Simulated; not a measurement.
## Run report: Mg₈O₉, geometry relaxation (part 2 of 2)

The same run, continued: Mg₈O₉ (defect cell, 17 atoms in the cell); DFT LDA, scalar-relativistic, plane waves, PAW, PAW set soft_1, spin-polarised; cutoff 420 eV, 2×2×2 k-mesh, Gaussian smearing of 0.02 eV, collinear spins. The structure derives from an entry of the Crystallography Open Database. It belongs to a series of runs on one base structure; here: end point A relaxed.

Geometry of the input (Å; fractional positions):
```
0.0000  4.2100  4.2100
4.2100  0.0000  4.2100
4.2100  4.2100  0.0000
Mg 0.0000  0.0000  0.0000
O  0.2500  0.2500  0.2500
Mg 0.0000  -0.0000  0.5000
O  0.2500  0.2500  0.7500
Mg 0.0000  0.5000  -0.0000
O  0.2500  0.7500  0.2500
Mg 0.0000  0.5000  0.5000
O  0.2500  0.7500  0.7500
Mg 0.5000  0.0000  -0.0000
O  0.7500  0.2500  0.2500
Mg 0.5000  0.0000  0.5000
O  0.7500  0.2500  0.7500
Mg 0.5000  0.5000  -0.0000
O  0.7500  0.7500  0.2500
Mg 0.5000  0.5000  0.5000
O  0.7500  0.7500  0.7500
O  0.8776  0.8698  0.8754
```

### Output, continued
```
--- Per-component energies (eV) ---
  E_band       = -2294.382356
  E_kinetic    = 2123.325294
  E_local      = -13677.904789  (includes V_loc(G=0)·N_el)
  E_nonlocal   = 2053.261912
  E_hartree    = 4533.071618
  E_xc         = -867.664792
  E_vxc        = -1119.161809  (∫ρ·V_xc dr)
  E_paw        = -3599.313917  (= ΣΔE_a)
  E_vpaw       = -740.053171  (= ΣTr[D̂ρ^β])
  E_aug_tail   = 0.006050  (compensation charges beyond the density's cutoff)
  E_ewald      = -10794.458449
  E_core_change = 2.076128  (= ΣΔE_core)
  E_smearing   = -0.000000  (= −TS)
  E_closure    = -0.000000  (closes the sum)
  Σ components = -20227.600943   (vs F -20227.600943, Δ=0.00e0)
--- Forces (eV/Å), atoms counted from 1 ---
  atom   1  Mg    -0.00221607     0.00509700    -0.00169179
  atom   2  O      0.00081580     0.00214128     0.00043333
  atom   3  Mg    -0.00403178     0.00087768    -0.00088952
  atom   4  O     -0.00259440    -0.00063474     0.00053968
  atom   5  Mg     0.00714406    -0.00419488     0.00282798
  atom   6  O     -0.01251076     0.01234557    -0.01241420
  atom   7  Mg    -0.01592393     0.01773410     0.01598345
  atom   8  O      0.02721171    -0.02641148    -0.01026498
  atom   9  Mg    -0.00285102     0.00229392    -0.00535256
  atom  10  O      0.00064958    -0.00035858    -0.00198483
  atom  11  Mg    -0.00488769     0.00687152    -0.00728563
  atom  12  O      0.00390952    -0.00437792     0.00449681
  atom  13  Mg     0.01659646     0.01639297    -0.01712719
  atom  14  O     -0.01239309    -0.02891721     0.02838754
  atom  15  Mg    -0.01563074    -0.01612812    -0.01817279
  atom  16  O      0.02787870     0.01056484     0.02653822
  atom  17  O     -0.01117034     0.00671454    -0.00404408
  max |Σ_I F_I| component: 2.06e-5 eV/Å
--- Relaxed structure (9 steps of the walk, 9 accepted, 0 SCFs on fresh bases) ---
  F+E_penalty+E_count = -20227.60094323 eV   max|allowed force component| = 2.892e-2 eV/Å
  atoms:
    - { symbol: Mg, position: [-0.003595072897029508, -0.0016959794001179759, -0.0036525398113523354] }
    - { symbol: O, position: [0.24918587067014378, 0.25704331350899134, 0.24895742425111267] }
    - { symbol: Mg, position: [-0.0035637373863655563, -0.0018683618138112756, 0.5089922704927599] }
    - { symbol: O, position: [0.24919994982100896, 0.2570308578422658, 0.7446188639743057] }
    - { symbol: Mg, position: [0.025900762688478962, 0.42277305523971864, 0.025521474026129976] }
    - { symbol: O, position: [0.24665300113438854, 0.7603320153026445, 0.24641804626285257] }
    - { symbol: Mg, position: [-0.008880147311344289, 0.51008838425549, 0.49927835277270494] }
    - { symbol: O, position: [0.30025436149220985, 0.7626818023862209, 0.7184133446854072] }
    - { symbol: Mg, position: [0.5088729115303268, -0.0016094074576389339, -0.0036616458032319166] }
    - { symbol: O, position: [0.7448646083927317, 0.2570543210465546, 0.24895097073892014] }
    - { symbol: Mg, position: [0.4882633998458215, 0.03534119916881756, 0.48814291244491986] }
    - { symbol: O, position: [0.7408290721011211, 0.2777392096999479, 0.7406424647300353] }
    - { symbol: Mg, position: [0.4995323716537343, 0.5102004867330237, -0.009186865910349673] }
    - { symbol: O, position: [0.7184760012313189, 0.7626520010494771, 0.3004840131725566] }
    - { symbol: Mg, position: [0.49957280519452835, 0.5101275086029355, 0.499259857047721] }
    - { symbol: O, position: [0.7186508400643918, 0.7626723164341649, 0.7183250339494501] }
    - { symbol: O, position: [0.9033514017745357, 0.7892066774013162, 0.9038830229760578] }
```

### Trajectory as extended XYZ (Å, eV, eV/Å), 9 frames, from step=1 to step=9
```
17
Lattice="0.0000 4.2100 4.2100 4.2100 0.0000 4.2100 4.2100 4.2100 0.0000" Properties=species:S:1:pos:R:3:forces:R:3 step=1 energy=-20224.02766
Mg    0.0000    0.0000    0.0000    1.2015   1.0410   1.1719
O     2.1050    2.1050    2.1050    0.0053   0.0047   0.0041
Mg    2.1050    2.1050    0.0000   -1.0981  -1.2664   1.2629
O     4.2100    4.2100    2.1050   -0.0053  -0.0042   0.0040
Mg    2.1050    0.0000    2.1050   -1.4130   1.4466  -1.4509
O     4.2100    2.1050    4.2100   -0.0044   0.0037  -0.0036
Mg    4.2100    2.1050    2.1050    0.0050  -0.0179  -0.0958
O     6.3150    4.2100    4.2100   -3.5326   3.5492   3.7728
Mg    0.0000    2.1050    2.1050    1.1880  -1.1620  -1.0320
O     2.1050    4.2100    4.2100    0.0054  -0.0043  -0.0047
Mg    2.1050    4.2100    2.1050   -0.0050  -0.0111   0.0129
O     4.2100    6.3150    4.2100    3.7214  -3.6540   3.6463
Mg    2.1050    2.1050    4.2100   -0.0951   0.0007   0.0008
O     4.2100    4.2100    6.3150    3.7742   3.4760  -3.4782
Mg    4.2100    4.2100    4.2100    0.0032   0.0958   0.0175
O     6.3150    6.3150    6.3150   -3.5210  -3.7687  -3.5397
O     7.3471    7.3799    7.3563   -0.2293   0.2709  -0.2884
17
Lattice="0.0000 4.2100 4.2100 4.2100 0.0000 4.2100 4.2100 4.2100 0.0000" Properties=species:S:1:pos:R:3:forces:R:3 step=2 energy=-20226.40131
Mg    0.0055    0.0013    0.0050    0.8143   0.6941   0.7956
O     2.1008    2.1032    2.1012    0.0622   0.0218   0.0495
Mg    2.1030    2.0983    0.0067   -0.7457  -0.8629   0.8610
O     4.2121    4.2144    2.1007   -0.0283  -0.0571   0.0558
Mg    2.0933    0.0127    2.0922   -1.0024   1.0149  -1.0162
O     4.2159    2.0989    4.2161   -0.0642   0.0642  -0.0643
Mg    4.1901    2.1245    2.1250    0.3609  -0.3583  -0.4013
O     6.2417    4.2831    4.2857   -1.5865   1.5969   1.7854
Mg    0.0053    2.1001    2.1038    0.8052  -0.7884  -0.6864
O     2.1008    4.2138    4.2118    0.0615  -0.0501  -0.0211
Mg    2.1262    4.1889    2.1261   -0.3427   0.3369  -0.3367
O     4.2885    6.2380    4.2869    1.6539  -1.6211   1.6177
Mg    2.1255    2.1250    4.1901   -0.4022  -0.3533   0.3526
O     4.2869    4.2827    6.2424    1.7679   1.5420  -1.5430
Mg    4.1900    4.1899    4.1905    0.3608   0.4014   0.3575
O     6.2417    6.2392    6.2420   -1.5795  -1.7819  -1.5909
O     7.3398    7.3861    7.3501   -0.1356   0.2005  -0.2150
17
Lattice="0.0000 4.2100 4.2100 4.2100 0.0000 4.2100 4.2100 4.2100 0.0000" Properties=species:S:1:pos:R:3:forces:R:3 step=3 energy=-20227.22616
Mg    0.0308    0.0142    0.0300    0.0001  -0.1856   0.0241
O     2.0968    2.0940    2.0960    0.1756   0.1133   0.1831
Mg    2.0911    2.0751    0.0300    0.1802   0.0032   0.0018
O     4.2206    4.2188    2.0962   -0.1181  -0.1749   0.1772
Mg    2.0172    0.0879    2.0172   -0.2587   0.2310  -0.2221
O     4.2308    2.0839    4.2311   -0.1811   0.1710  -0.1675
Mg    4.2307    2.0820    2.0960   -0.2468   0.2681   0.1261
O     6.2164    4.3057    4.3513   -0.3866   0.4035   0.7993
Mg    0.0315    2.0744    2.0901    0.0098  -0.0286   0.1854
O     2.0967    4.2191    4.2212    0.1783  -0.1834  -0.1122
Mg    2.1138    4.2001    2.1154    0.3329  -0.3087   0.3031
O     4.3189    6.2067    4.3189    0.5619  -0.5764   0.5811
Mg    2.0953    2.0830    4.2325    0.1249   0.2376  -0.2424
O     4.3501    4.3044    6.2216    0.8323   0.4425  -0.4463
Mg    4.2308    4.2195    4.2336   -0.2403  -0.1252  -0.2664
O     6.2163    6.1742    6.2201   -0.3987  -0.8114  -0.4193
O     7.2794    7.4570    7.2754   -0.5654   0.5239  -0.5048
17
Lattice="0.0000 4.2100 4.2100 4.2100 0.0000 4.2100 4.2100 4.2100 0.0000" Properties=species:S:1:pos:R:3:forces:R:3 step=4 energy=-20227.51202
Mg    0.0001   -0.0188    0.0006   -0.0649  -0.0114  -0.0725
O     2.1083    2.0915    2.1094    0.1455   0.0617   0.1459
Mg    2.1242    2.1059   -0.0007    0.0085   0.0644  -0.0666
O     4.2229    4.2066    2.1090   -0.0631  -0.1466   0.1456
Mg    1.9475    0.1568    1.9484   -0.8402   0.8401  -0.8393
O     4.2284    2.0854    4.2299   -0.0731   0.0702  -0.0697
Mg    4.2399    2.0748    2.0978   -0.0648   0.0483   0.2576
O     6.2207    4.3012    4.4428    0.0918  -0.0759   0.1274
Mg    0.0011    2.1037    2.1231   -0.0676   0.0730   0.0130
O     2.1086    4.2059    4.2237    0.1441  -0.1455  -0.0609
Mg    2.1788    4.1365    2.1786    0.0677  -0.0806   0.0842
O     4.3227    6.2010    4.3252   -0.4382   0.4413  -0.4468
Mg    2.0960    2.0732    4.2419    0.2565   0.0609  -0.0561
O     4.4428    4.3031    6.2227    0.1587  -0.0615   0.0587
Mg    4.2405    4.2180    4.2407   -0.0675  -0.2575  -0.0462
O     6.2197    6.0822    6.2237    0.0894  -0.1378   0.0706
O     7.1651    7.5731    7.1594    0.7172  -0.7429   0.7551
17
Lattice="0.0000 4.2100 4.2100 4.2100 0.0000 4.2100 4.2100 4.2100 0.0000" Properties=species:S:1:pos:R:3:forces:R:3 step=5 energy=-20227.58313
Mg   -0.0122   -0.0281   -0.0118   -0.0912   0.0326  -0.0985
O     2.1175    2.1012    2.1195    0.0677  -0.1533   0.0622
Mg    2.1331    2.1180   -0.0129   -0.0332   0.0883  -0.0906
O     4.2128    4.1969    2.1189    0.1580  -0.0694   0.0664
Mg    1.9084    0.1955    1.9099   -0.0620   0.0698  -0.0723
O     4.2219    2.0914    4.2241    0.0509  -0.0434   0.0414
Mg    4.2389    2.0759    2.1093    0.1357  -0.1492   0.0173
O     6.2306    4.2925    4.4752    0.0426  -0.0387  -0.1325
Mg   -0.0115    2.1162    2.1326   -0.0950   0.1000  -0.0310
O     2.1178    4.1959    4.2141    0.0649  -0.0623   0.1530
Mg    2.2051    4.1102    2.2048   -0.1601   0.1448  -0.1422
O     4.3015    6.2220    4.3039   -0.1173   0.1233  -0.1268
Mg    2.1076    2.0742    4.2408    0.0177  -0.1353   0.1391
O     4.4764    4.2954    6.2302   -0.1302  -0.0456   0.0443
Mg    4.2394    4.2063    4.2396    0.1330  -0.0182   0.1503
O     6.2295    6.0492    6.2320    0.0464   0.1335   0.0411
O     7.1505    7.5872    7.1460   -0.0269   0.0219  -0.0202
17
Lattice="0.0000 4.2100 4.2100 4.2100 0.0000 4.2100 4.2100 4.2100 0.0000" Properties=species:S:1:pos:R:3:forces:R:3 step=6 energy=-20227.59571
Mg   -0.0179   -0.0259   -0.0177   -0.0472  -0.0474  -0.0466
O     2.1229    2.0948    2.1248    0.0428   0.0265   0.0387
Mg    2.1310    2.1238   -0.0188    0.0460   0.0461  -0.0466
O     4.2192    4.1911    2.1245   -0.0246  -0.0417   0.0399
Mg    1.8950    0.2088    1.8966    0.0241  -0.0239   0.0239
O     4.2269    2.0869    4.2285    0.0444  -0.0427   0.0423
Mg    4.2478    2.0661    2.1105   -0.0088   0.0095  -0.0198
O     6.2316    4.2917    4.4788    0.0944  -0.0913  -0.1274
Mg   -0.0172    2.1221    2.1305   -0.0486   0.0473   0.0491
O     2.1231    4.1907    4.2205    0.0416  -0.0394  -0.0270
Mg    2.2050    4.1097    2.2054   -0.0185   0.0170  -0.0176
O     4.2937    6.2301    4.2956   -0.0585   0.0613  -0.0631
Mg    2.1090    2.0653    4.2500   -0.0206   0.0084  -0.0087
O     4.4800    4.2943    6.2313   -0.1218  -0.0947   0.0934
Mg    4.2481    4.2050    4.2495   -0.0084   0.0194  -0.0093
O     6.2307    6.0457    6.2330    0.0965   0.1270   0.0921
O     7.1382    7.5998    7.1334   -0.0329   0.0187  -0.0134
17
Lattice="0.0000 4.2100 4.2100 4.2100 0.0000 4.2100 4.2100 4.2100 0.0000" Properties=species:S:1:pos:R:3:forces:R:3 step=7 energy=-20227.59943
Mg   -0.0210   -0.0281   -0.0209    0.0109  -0.0119   0.0115
O     2.1278    2.0957    2.1293    0.0054   0.0121   0.0019
Mg    2.1328    2.1266   -0.0216    0.0115  -0.0124   0.0121
O     4.2184    4.1863    2.1292   -0.0125  -0.0040   0.0030
Mg    1.8937    0.2101    1.8953   -0.0093   0.0114  -0.0122
O     4.2325    2.0816    4.2337    0.0236  -0.0231   0.0228
Mg    4.2487    2.0653    2.1102   -0.0294   0.0317  -0.0104
O     6.2325    4.2912    4.4747    0.0628  -0.0607  -0.0422
Mg   -0.0205    2.1254    2.1329    0.0098  -0.0107   0.0126
O     2.1278    4.1861    4.2196    0.0047  -0.0022  -0.0121
Mg    2.2039    4.1107    2.2044   -0.0082   0.0098  -0.0105
O     4.2892    6.2350    4.2903    0.0065  -0.0068   0.0063
Mg    2.1092    2.0648    4.2505   -0.0104   0.0295  -0.0304
O     4.4759    4.2931    6.2323   -0.0453  -0.0661   0.0653
Mg    4.2488    4.2051    4.2503   -0.0289   0.0102  -0.0319
O     6.2319    6.0498    6.2336    0.0645   0.0429   0.0616
O     7.1356    7.6014    7.1323   -0.0557   0.0504  -0.0473
17
Lattice="0.0000 4.2100 4.2100 4.2100 0.0000 4.2100 4.2100 4.2100 0.0000" Properties=species:S:1:pos:R:3:forces:R:3 step=8 energy=-20227.60094
Mg   -0.0225   -0.0305   -0.0223   -0.0022   0.0052  -0.0017
O     2.1303    2.0972    2.1312    0.0009   0.0022   0.0005
Mg    2.1350    2.1279   -0.0229   -0.0042   0.0009  -0.0009
O     4.2169    4.1840    2.1312   -0.0026  -0.0007   0.0006
Mg    1.8873    0.2165    1.8889    0.0073  -0.0044   0.0030
O     4.2384    2.0758    4.2394   -0.0125   0.0123  -0.0124
Mg    4.2494    2.0646    2.1101   -0.0159   0.0177   0.0160
O     6.2354    4.2886    4.4750    0.0272  -0.0264  -0.0103
Mg   -0.0222    2.1269    2.1356   -0.0029   0.0023  -0.0055
O     2.1303    4.1840    4.2181    0.0007  -0.0004  -0.0020
Mg    2.2039    4.1107    2.2044   -0.0049   0.0069  -0.0073
O     4.2874    6.2370    4.2882    0.0039  -0.0044   0.0045
Mg    2.1093    2.0644    4.2510    0.0166   0.0164  -0.0171
O     4.4758    4.2898    6.2355   -0.0124  -0.0290   0.0284
Mg    4.2495    4.2051    4.2508   -0.0156  -0.0161  -0.0182
O     6.2350    6.0497    6.2364    0.0279   0.0106   0.0266
O     7.1279    7.6085    7.1257   -0.0111   0.0067  -0.0040
17
Lattice="0.0000 4.2100 4.2100 4.2100 0.0000 4.2100 4.2100 4.2100 0.0000" Properties=species:S:1:pos:R:3:forces:R:3 step=9 energy=-20227.60094
Mg   -0.0225   -0.0305   -0.0223   -0.0022   0.0051  -0.0017
O     2.1303    2.0972    2.1312    0.0008   0.0021   0.0004
Mg    2.1350    2.1279   -0.0229   -0.0040   0.0009  -0.0009
O     4.2169    4.1840    2.1312   -0.0026  -0.0006   0.0005
Mg    1.8873    0.2165    1.8889    0.0071  -0.0042   0.0028
O     4.2384    2.0758    4.2394   -0.0125   0.0123  -0.0124
Mg    4.2494    2.0646    2.1101   -0.0159   0.0177   0.0160
O     6.2354    4.2886    4.4750    0.0272  -0.0264  -0.0103
Mg   -0.0222    2.1269    2.1356   -0.0029   0.0023  -0.0054
O     2.1303    4.1840    4.2181    0.0006  -0.0004  -0.0020
Mg    2.2039    4.1107    2.2044   -0.0049   0.0069  -0.0073
O     4.2874    6.2370    4.2882    0.0039  -0.0044   0.0045
Mg    2.1093    2.0644    4.2510    0.0166   0.0164  -0.0171
O     4.4758    4.2898    6.2355   -0.0124  -0.0289   0.0284
Mg    4.2495    4.2051    4.2508   -0.0156  -0.0161  -0.0182
O     6.2350    6.0497    6.2364    0.0279   0.0106   0.0265
O     7.1279    7.6085    7.1257   -0.0112   0.0067  -0.0040
```

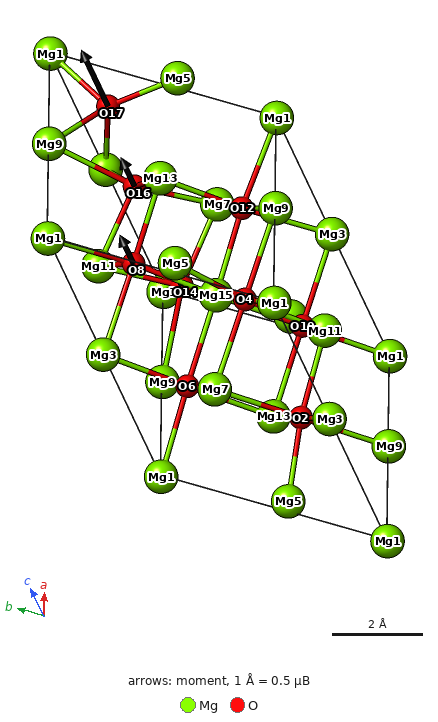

*Magnetic moments of the sites as black arrows (ball-and-stick view of the cell of the calculation, seen at an oblique angle; atoms are numbered from 1 in the order of the input); small moments hardly show. The run is collinear, so the axis drawn is arbitrary.*

Site moments: O17 (0.71 μB); O8, O14, O16 (0.37 μB). They are counted near the atoms and needn't add up to the moment of the cell.

### Results in brief

- outcome: converged
- electrons treated: 134
- free energy: −20227.6009 eV
- Fermi energy: 10.087 eV
- net moment of the cell: 2.00 μB
- integrated absolute moment: 2.10 μB
- final volume: 149.24 Å³
- largest force (length of the vector) at the end: 0.042 eV/Å
- wall time: 37 s (CPU time 71 s)
- peak memory: 0.47 GiB

### Remarks

Warnings of the run: the PAW datasets were made with another functional. The k-point mesh may be coarse for a cell of this size, so the results may not be converged.

Hardware: 2 threads of Arm Neoverse V1. The host was shared, and the program was a development build.
